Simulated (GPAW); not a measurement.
# Energy loss in AlAs at growing momentum

AlAs (space group F4̄3m, No. 216), with a = 5.661 Å. GPAW computed the loss function with LDA in the random-phase approximation, with local fields, on 11 × 11 × 11 k-points and with Lorentzian lines of 0.30 eV full width. Each curve belongs to one momentum that the fast electron hands over, and is widened by a Gaussian of 0.8 eV, much as a spectrometer would do.

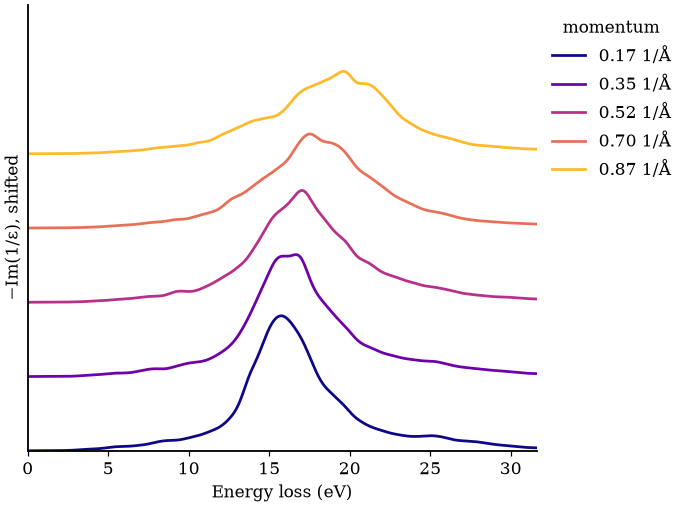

```
momentum (1/Å)  highest point (eV)  its height
          0.17                15.8        3.21
          0.35                16.7        2.90
          0.52                17.1        2.66
          0.70                17.5        2.23
          0.87                19.6        1.96
```

The highest point moves up with momentum, from 15.8 to 19.6 eV. Such a step can come from weight that passes from one maximum to another, rather than from one excitation that shifts. The momentum points along a body diagonal of the cube.

Small ripples in the curves can come from the mesh.

Wall times in the study that this comes from, which may hold more runs than are used here (GPAW, LDA, AlAs, 2 atoms, cutoff 500 eV), all on 1 thread of Arm Neoverse N1, shared host:

| run | k-mesh | local-field cutoff | wall time |
| --- | --- | --- | --- |
| SCF | 7×7×7 | – | 7.3 s |
| states at fixed density | 11×11×11 | – | 2.4 min |
| loss spectrum | 11×11×11 | 50 eV | 1.7 min |

Each time is that of one step. Some steps read the files of earlier runs, which need not all be listed here.
